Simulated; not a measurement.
Tl2SnCl6. A set of calculations on one system.

Space group Fm-3m; not relaxed (largest force 0.9 eV/Å); the calculation finds a residual pressure of about 4 GPa at this fixed cell.

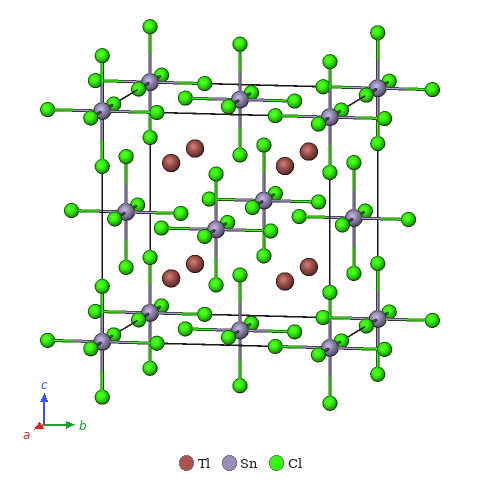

The conventional cell.

The calculation's input:

```
crystal:
  lattice:
    - [0.0, 4.985, 4.985]
    - [4.985, 0.0, 4.985]
    - [4.985, 4.985, 0.0]
  atoms:
    - { symbol: Tl, position: [0.25, 0.25, 0.25] }
    - { symbol: Tl, position: [0.75, 0.75, 0.75] }
    - { symbol: Sn, position: [0.0, 0.0, 0.0] }
    - { symbol: Cl, position: [0.76, 0.24, 0.24] }
    - { symbol: Cl, position: [0.24, 0.76, 0.24] }
    - { symbol: Cl, position: [0.24, 0.76, 0.76] }
    - { symbol: Cl, position: [0.76, 0.24, 0.76] }
    - { symbol: Cl, position: [0.24, 0.24, 0.76] }
    - { symbol: Cl, position: [0.76, 0.76, 0.24] }
basis:
  ecutwfc: 420
  fft_grid_basis: typed
kpoints:
  mp_grid: { grid: [6, 6, 6] }
hamiltonian:
  xc: pbe
  pseudopotentials: { kind: paw }
scf:
  occupations: { method: gaussian, width: 0.05 }
output:
  forces: true
  stress: true
  eigenvalues: true
  bader: true
  write_density: true
  volumetric_format: npy
  elf: true
```

Command:

```sh
dft run input.yaml --threads 2 --pin off --max-ram 4096MiB --backend cpu --events-out ev --progress --plain --runs-dir out
```

The picture shows the conventional cell (a = 9.97 Å, b = 9.97 Å, c = 9.97 Å, α = 90.00°, β = 90.00°, γ = 90.00°).

The calculation used an electronic-structure code, DFT PBE, scalar-relativistic, plane waves, PAW.

Core electrons are frozen (PAW), so the maps are meaningful between the atoms, not at the nuclei.

Part 1: Bonding charge

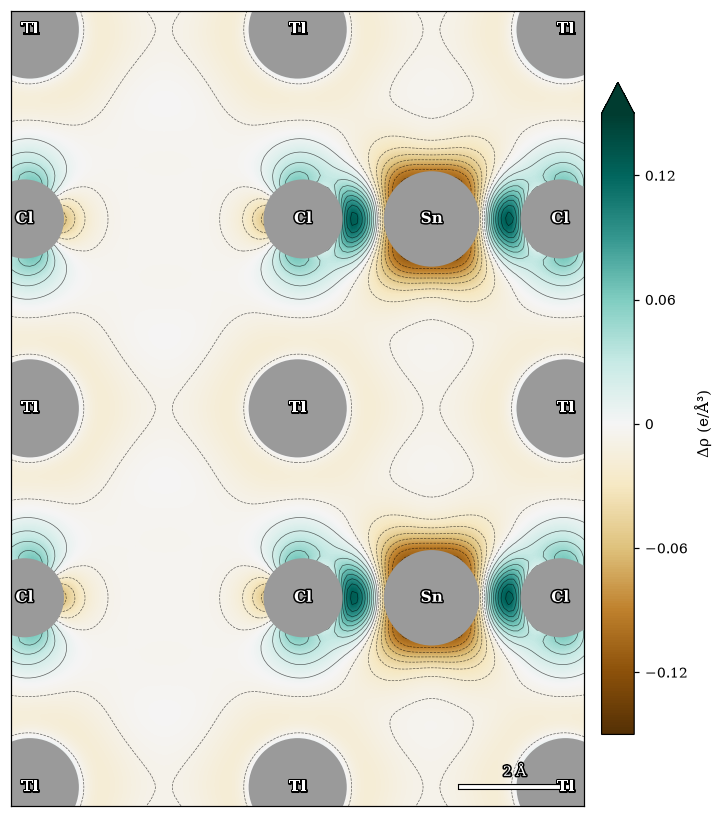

Bonding charge density, ρ(crystal) − Σ ρ(neutral atoms): a map on the (101) plane of the conventional cell, with grey discs over the atomic cores. Cores are masked to 0.9 Å (Tl), 0.9 Å (Sn) and 0.7 Å (Cl).

Q: Describe the bonding charge.

A: Cl–Sn (2.39 Å): Δρ is +0.08 e/Å³ at the midpoint.
- Over the whole cell, outside the masked cores, the largest gain, 0.13 e/Å³, lies 1.0 Å from a chlorine nucleus and 1.4 Å from a tin one, and the largest loss lies at the edge of the masked core of Sn.
- The rearranged charge, half the integral of |Δρ|, is about 0.20 e an atom.
- Bader charges: Tl +0.79, Sn +2.04 and Cl −0.60 e.

Part 2: Moving an atom

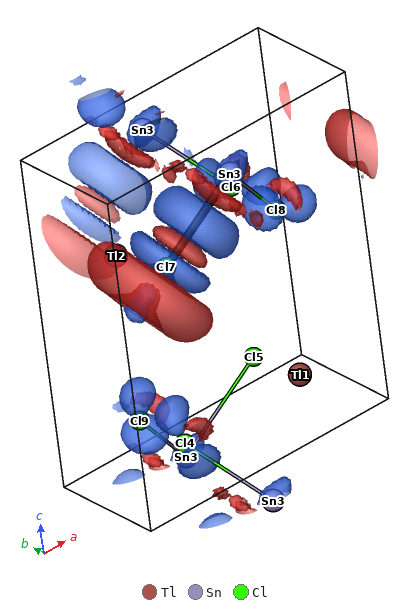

Cl7 was moved by 0.15 Å along [1 −1 1] in the axes of the cell drawn (arrow, not to scale). Change of the density less the rigid motion of the neutral atom's own density: blue surfaces at +0.004 and red ones at −0.004 e/Å³, in the cell of the calculation (origin moved) seen slightly off an axis.

Not relaxed before the move (largest force 0.9 eV/Å).

Q: Describe the electronic response.

A: About 0.11 e is rearranged in the cell. Outside the cores the largest gain, 0.05 e/Å³, lies 1.1 Å from a chlorine nucleus and 1.2 Å from a tin one, and the largest loss lies at the edge of the masked core of Cl.

Q: How much does the computed force on the atom change?

A: The force on it changes by 2.31 eV/Å along the move, against it: a stiffness of about 15 eV/Å² for this sublattice shift.

Part 3: Taking out a sublattice

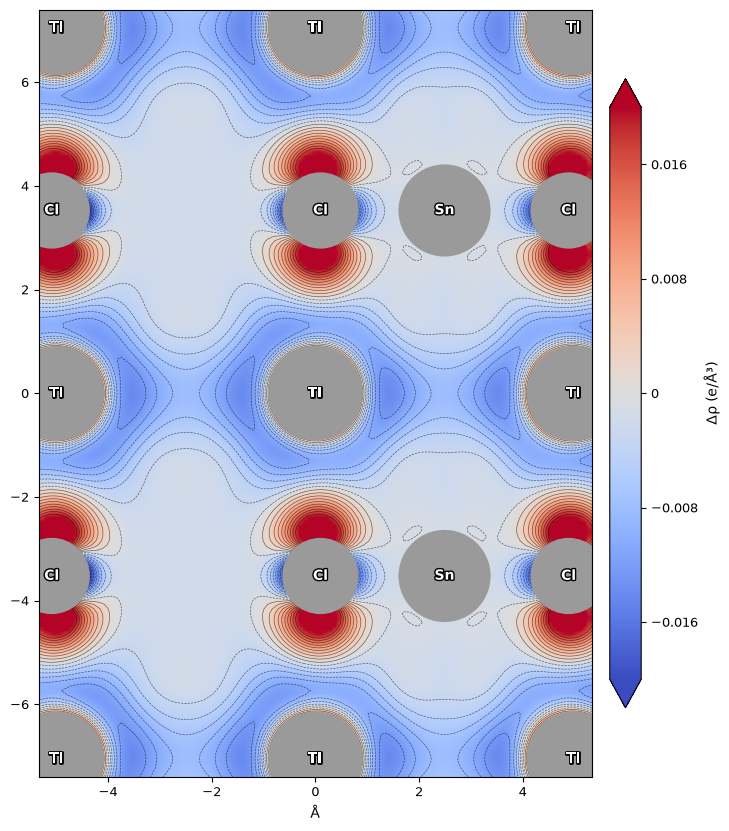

Density of the crystal less the densities of its Tl sublattice and of the rest (Sn and Cl), each computed alone with the atoms in place (the rest with spin, the Tl sublattice without): a map on the (110) plane of the conventional cell, with grey discs over the atomic cores. Cores are masked to 0.9 Å (Tl), 0.9 Å (Sn) and 0.7 Å (Cl).

Q: What does the difference density show?

A: Over the whole cell, outside the masked cores, the largest gain lies at the edge of the masked core of Cl, and the largest loss lies at the edge of the masked core of Cl.
- About 0.4 e is rearranged for each Tl atom.
- By Bader's partition Tl carries +0.79 e, so it gives electrons to the rest.

Q: What is E(crystal) − E(Tl sublattice) − E(rest) for each Tl atom?

A: E(crystal) − E(Tl sublattice) − E(rest) is −4.6 eV for each Tl atom (negative: bound). The references are the frozen sublattices, not the elements, so this isn't a formation energy. A moment in a sublattice run without spin would make it less negative.

Time and hardware: 4 timed runs behind this (inputs of 2 to 9 atoms) took 5.9 to 73 s of wall time each, on 2 threads of Arm Neoverse N1. The hosts were shared, and the program was a development build.
